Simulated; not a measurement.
## Two runs on MgO

System: MgO (Cm, 8 atoms in the cell).
Method of run A: DFT PBEsol, scalar-relativistic, plane waves, PAW, PAW set soft_1, no spin polarisation.

The structure derives from a Materials Project entry. Text and figures count atoms from 1; the logs count them from 0 in places.

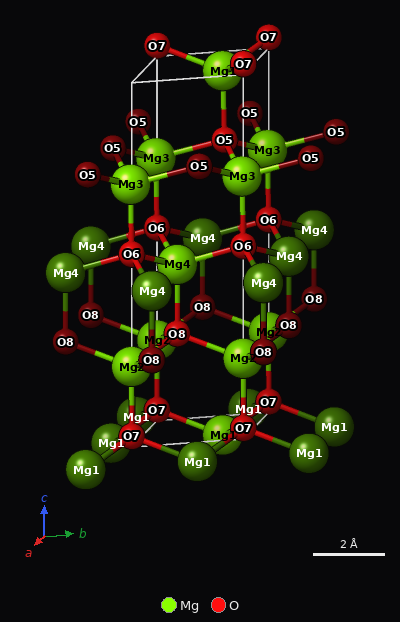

**Figure 1.** The structure (ball-and-stick view of the cell of the calculation, seen slightly off an axis; neighbours outside the cell are drawn fainter; atoms are numbered from 1 in the order of the input). An atom can appear more than once, as a periodic image. Near neighbours in the periodic cell (some may lie outside the picture): Mg has 4 O at 1.99 to 2.10 Å; O has 4 Mg at 1.99 to 2.10 Å.

The input, run A:
```yaml
crystal:
  lattice:
    - [3.3367885332, 0.0, 0.0]
    - [-1.6683942666, 2.8897436368, 0.0]
    - [0.0, 0.0, 10.6764307036]
  atoms:
    - { symbol: Mg, position: [0.3322863847, 0.6645727694, 0.9695925587] }
    - { symbol: Mg, position: [-1.95067e-05, -3.90134e-05, 0.2209429155] }
    - { symbol: Mg, position: [-0.0055861999, -0.0111723997, 0.7209429155] }
    - { symbol: Mg, position: [0.666551685, 0.3331033699, 0.4695925587] }
    - { symbol: O, position: [0.3419348749, 0.6838697498, 0.7799203897] }
    - { symbol: O, position: [0.0004007927, 0.0008015854, 0.5295423161] }
    - { symbol: O, position: [0.0013142891, 0.0026285782, 0.0295423161] }
    - { symbol: O, position: [0.6666311493, 0.3332622987, 0.2799203897] }
basis:
  ecutwfc: 520.0
kpoints:
  mp_grid: { grid: [9, 9, 4] }
hamiltonian:
  xc: pbesol
  pseudopotentials: { kind: paw, paw: { folder: soft_1 } }
scf:
  occupations: { method: gaussian, width: 0.05 }
output:
  forces: true
  stress: true
  eigenvalues: true
```

Command:
```bash
dft run input.yaml --threads 2 --pin off --max-ram 4096MiB --backend cpu --events-out ev --progress --plain --runs-dir out
```

Hardware: 2 threads of Arm Neoverse N1, 98 GiB of memory available, shared host.

Output, shortened to warnings, some set-up lines, iterations and results (run A):
```
Warning: [file] the record states the generating functional pbe (its physics header spells it `PBE`), which answers neither for hamiltonian.xc's functional nor for the pbesol family's — results may be inconsistent (PPs are generated against a specific XC)
Warning: [file] the record states the generating functional pbe (its physics header spells it `PBE`), which answers neither for hamiltonian.xc's functional nor for the pbesol family's — results may be inconsistent (PPs are generated against a specific XC)
Basis set: ecut = 520 eV, 2799 PW (Γ), exchange–correlation on 50×50×160 points (8 copies of the dense FFT grid, shifted against one another)
Symmetry: 2 space group operations
k-points: 95 of 324 (time reversal used)
Initial density: superposition of atomic densities (chi_scale 0.1, normalization cell, long waves kept (reshape's long-wave potential 0.00 eV rms))
[...]
SCF iter   1: F=—  HF=-9902.814002 eV  |F-HF|=—  |Δ(HF+E_count)|=         —  Δρ=6.55e-2  dr2=3.20e0  ethr=3.10e-3  ⟨swp⟩=6.3  Hψ=16981  notcnv=0  defer=1
SCF iter   2: F=—  HF=-9902.288707 eV  |F-HF|=—  |Δ(HF+E_count)|=   5.25e-1  Δρ=3.38e-2  dr2=1.12e0  ethr=3.10e-3  ⟨swp⟩=2.5  Hψ=7122  notcnv=0  defer=357
SCF iter   3: F=—  HF=-9902.202297 eV  |F-HF|=—  |Δ(HF+E_count)|=   8.64e-2  Δρ=5.83e-3  dr2=4.44e-2  ethr=1.75e-3  ⟨swp⟩=3.0  Hψ=6506  notcnv=0  defer=357
SCF iter   4: F=—  HF=-9902.206625 eV  |F-HF|=—  |Δ(HF+E_count)|=   4.33e-3  Δρ=1.34e-3  dr2=1.73e-3  ethr=6.94e-5  ⟨swp⟩=3.0  Hψ=6201  notcnv=0  defer=357
SCF iter   5: F=—  HF=-9902.208407 eV  |F-HF|=—  |Δ(HF+E_count)|=   1.78e-3  Δρ=3.77e-4  dr2=9.89e-5  ethr=2.71e-6  ⟨swp⟩=2.0  Hψ=4583  notcnv=0  defer=167
SCF iter   6: F=—  HF=-9902.208634 eV  |F-HF|=—  |Δ(HF+E_count)|=   2.27e-4  Δρ=6.81e-5  dr2=3.27e-6  ethr=1.54e-7  ⟨swp⟩=3.0  Hψ=6650  notcnv=0  defer=167
SCF iter   7: F=—  HF=-9902.208641 eV  |F-HF|=—  |Δ(HF+E_count)|=   6.88e-6  Δρ=1.05e-5  dr2=1.17e-7  ethr=5.10e-9  ⟨swp⟩=2.0  Hψ=4703  notcnv=0  defer=167
SCF iter   8: F=-9902.208641 eV  HF=-9902.208641 eV  |F-HF|=3.86e-10  |Δ(HF+E_count)|=   8.92e-8  Δρ=3.49e-6  dr2=9.21e-9  ethr=1.56e-10  ⟨swp⟩=9.7  Hψ=14994  notcnv=0
SCF 1 converged in 8 iterations: F = -9902.208641 eV  dr2 = 9.21e-9
SCF converged after 8 iterations
Free energy (F): -9902.208641 eV
Harris-Foulkes:  -9902.208641 eV  (|F-HF|=3.86e-10)
Internal energy: -9902.208641 eV  (E = F + TS)
E sigma→0 (E₀):  -9902.208641 eV
Fermi energy:    5.425117 eV
--- Per-component energies (eV) ---
  E_band       = -1396.426127
  E_kinetic    = 956.684767
  E_local      = -8008.067167  (includes V_loc(G=0)·N_el)
  E_nonlocal   = 991.424928
  E_hartree    = 2752.786086
  E_xc         = -391.394043
  E_vxc        = -503.758081  (∫ρ·V_xc dr)
  E_paw        = -1784.983218  (= ΣΔE_a)
  E_vpaw       = -338.284874  (= ΣTr[D̂ρ^β])
  E_aug_tail   = 0.000835  (compensation charges beyond the density's cutoff)
  E_ewald      = -4419.037431
  E_core_change = 0.376601  (= ΣΔE_core)
  E_smearing   = -0.000000  (= −TS)
  E_closure    = -0.000000  (closes the sum)
  Σ components = -9902.208641   (vs F -9902.208641, Δ=0.00e0)
--- Forces (eV/Å), atoms counted from 1 ---
  atom   1  Mg     0.00000000     0.11961506    -0.03109694
  atom   2  Mg     0.00000000     0.00362369    -0.00652488
  atom   3  Mg     0.00000000     0.48433324    -0.04995607
  atom   4  Mg     0.00000000     0.00943894    -0.02618693
  atom   5  O      0.00000000    -0.49736578     0.07514210
  atom   6  O      0.00000000    -0.03313397     0.00439193
  atom   7  O      0.00000000    -0.08930326     0.00505381
  atom   8  O      0.00000000     0.00280102     0.02924469
  max |Σ_I F_I| component: 6.77e-5 eV/Å
--- Stress (GPa, compression-positive) ---
       -7.096388       0.000000       0.000000
        0.000000      -8.081508      -0.329247
        0.000000      -0.329250      -7.358263
  P = ⅓ Tr σ = -7.5121 GPa (-75.121 kbar)
```

The input of run B differs as follows (lines with − go, lines with + come):
```diff
-    - [3.3367885332, 0.0, 0.0]
-    - [-1.6683942666, 2.8897436368, 0.0]
-    - [0.0, 0.0, 10.6764307036]
+    - [3.1740183608, 0.0, 0.0]
+    - [-1.5870091804, 2.7487805326, 0.0]
+    - [0.0, 0.0, 10.1556292058]
```

Predict how the results change.

With the same functional and potentials, run B lies 5.3 meV per atom higher. The gap on the mesh goes from 3.07 to 3.89 eV. The pressure goes from −7.51 to 10.74 GPa. The largest force goes from 0.503 to 0.791 eV/Å. The volume per atom goes from 12.87 to 11.08 Å³. The SCF takes 7 iterations against 8. The plane waves at Γ go from 2799 to 2359.

Output, shortened to warnings, some set-up lines, iterations and results (run B):
```
Warning: [file] the record states the generating functional pbe (its physics header spells it `PBE`), which answers neither for hamiltonian.xc's functional nor for the pbesol family's — results may be inconsistent (PPs are generated against a specific XC)
Warning: [file] the record states the generating functional pbe (its physics header spells it `PBE`), which answers neither for hamiltonian.xc's functional nor for the pbesol family's — results may be inconsistent (PPs are generated against a specific XC)
Basis set: ecut = 520 eV, 2359 PW (Γ), exchange–correlation on 48×48×160 points (8 copies of the dense FFT grid, shifted against one another)
Symmetry: 2 space group operations
k-points: 95 of 324 (time reversal used)
Initial density: superposition of atomic densities (chi_scale 0.1, normalization cell, long waves kept (reshape's long-wave potential 0.00 eV rms))
[...]
SCF iter   1: F=—  HF=-9902.905188 eV  |F-HF|=—  |Δ(HF+E_count)|=         —  Δρ=7.06e-2  dr2=3.66e0  ethr=3.10e-3  ⟨swp⟩=6.3  Hψ=17099  notcnv=0  defer=4
SCF iter   2: F=—  HF=-9902.278673 eV  |F-HF|=—  |Δ(HF+E_count)|=   6.27e-1  Δρ=3.71e-2  dr2=1.21e0  ethr=3.10e-3  ⟨swp⟩=2.0  Hψ=7615  notcnv=0  defer=365
SCF iter   3: F=—  HF=-9902.162061 eV  |F-HF|=—  |Δ(HF+E_count)|=   1.17e-1  Δρ=6.22e-3  dr2=4.42e-2  ethr=1.89e-3  ⟨swp⟩=3.0  Hψ=6490  notcnv=0  defer=365
SCF iter   4: F=—  HF=-9902.164874 eV  |F-HF|=—  |Δ(HF+E_count)|=   2.81e-3  Δρ=1.33e-3  dr2=1.10e-3  ethr=6.91e-5  ⟨swp⟩=3.0  Hψ=6490  notcnv=0  defer=365
SCF iter   5: F=—  HF=-9902.166248 eV  |F-HF|=—  |Δ(HF+E_count)|=   1.37e-3  Δρ=2.20e-4  dr2=3.15e-5  ethr=1.72e-6  ⟨swp⟩=2.0  Hψ=4569  notcnv=0  defer=175
SCF iter   6: F=—  HF=-9902.166300 eV  |F-HF|=—  |Δ(HF+E_count)|=   5.21e-5  Δρ=6.16e-5  dr2=2.06e-6  ethr=4.92e-8  ⟨swp⟩=2.0  Hψ=5119  notcnv=0  defer=175
SCF iter   7: F=-9902.166302 eV  HF=-9902.166302 eV  |F-HF|=5.90e-8  |Δ(HF+E_count)|=   1.95e-6  Δρ=8.82e-6  dr2=7.39e-8  ethr=1.56e-10  ⟨swp⟩=8.7  Hψ=18184  notcnv=0
SCF 1 converged in 7 iterations: F = -9902.166302 eV  dr2 = 7.39e-8
SCF converged after 7 iterations
Free energy (F): -9902.166302 eV
Harris-Foulkes:  -9902.166302 eV  (|F-HF|=5.90e-8)
Internal energy: -9902.166302 eV  (E = F + TS)
E sigma→0 (E₀):  -9902.166302 eV
Fermi energy:    7.185376 eV
--- Per-component energies (eV) ---
  E_band       = -1294.269872
  E_kinetic    = 971.850223
  E_local      = -7667.791354  (includes V_loc(G=0)·N_el)
  E_nonlocal   = 992.587431
  E_hartree    = 2626.349898
  E_xc         = -396.571350
  E_vxc        = -510.688613  (∫ρ·V_xc dr)
  E_paw        = -1783.313657  (= ΣΔE_a)
  E_vpaw       = -332.924413  (= ΣTr[D̂ρ^β])
  E_aug_tail   = 0.000641  (compensation charges beyond the density's cutoff)
  E_ewald      = -4645.654735
  E_core_change = 0.376601  (= ΣΔE_core)
  E_smearing   = -0.000000  (= −TS)
  E_closure    = 0.000000  (closes the sum)
  Σ components = -9902.166302   (vs F -9902.166302, Δ=0.00e0)
--- Forces (eV/Å), atoms counted from 1 ---
  atom   1  Mg     0.00000000     0.15851353     0.02202778
  atom   2  Mg     0.00000000     0.00058995     0.00944741
  atom   3  Mg    -0.00000000     0.78647179    -0.05467893
  atom   4  Mg    -0.00000000     0.02012447     0.03066336
  atom   5  O      0.00000000    -0.79037316     0.03188791
  atom   6  O      0.00000000    -0.03439914    -0.00156232
  atom   7  O     -0.00000000    -0.14457918    -0.00109496
  atom   8  O     -0.00000000     0.00366558    -0.03652128
  max |Σ_I F_I| component: 1.69e-4 eV/Å
--- Stress (GPa, compression-positive) ---
       12.128762       0.000000       0.000000
        0.000000       9.784271      -0.886946
        0.000000      -0.886951      10.299734
  P = ⅓ Tr σ = 10.7376 GPa (107.376 kbar)
```

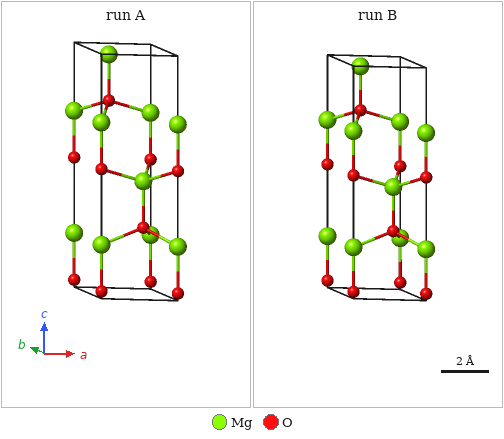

**Figure 2.** The two input geometries at one scale (ball-and-stick view of the cell of the calculation, seen slightly off an axis). No atom moves by more than 0.005 Å relative to the cell. Cell: a = b 3.337 → 3.174 Å (−4.9 %), c 10.676 → 10.156 Å (−4.9 %). Volume −13.9 %. Among the contacts that change: Mg–O 2.105 → 2.002 Å, Mg–O 2.037 → 1.937 Å, Mg–O 2.017 → 1.919 Å, Mg–O 1.989 → 1.892 Å.

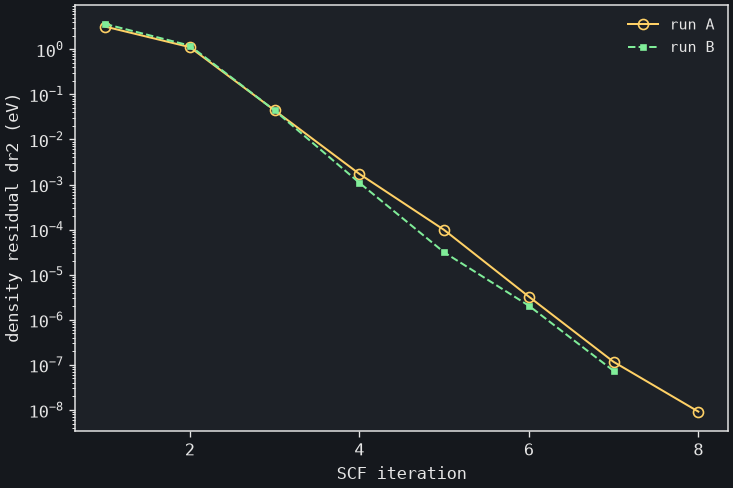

**Figure 3.** Convergence of the two runs: density residual dr2 against the SCF iteration. Run A takes 8 iterations in all, and run B takes 7.

The two runs side by side:

| quantity | run A | run B |
| --- | --- | --- |
| outcome | converged | converged |
| free energy per atom (eV) | −1237.7761 | −1237.7708 |
| gap on the mesh (eV) | 3.07 | 3.89 |
| pressure (GPa) | −7.51 | 10.74 |
| volume per atom (Å³) | 12.87 | 11.08 |
| largest force (eV/Å) | 0.503 | 0.791 |
| SCF iterations | 8 | 7 |
| irreducible k-points | 95 | 95 |
| plane waves at Γ | 2799 | 2359 |
| wall time (shared host) | 39 s | 33 s |

For both runs: Warnings: the PAW datasets were made with another functional. For run A: The cell is under a tension of 7.5 GPa at this level, so it is not at its equilibrium volume. For run B: The cell is under a pressure of 10.7 GPa at this level, so it is not at its equilibrium volume.
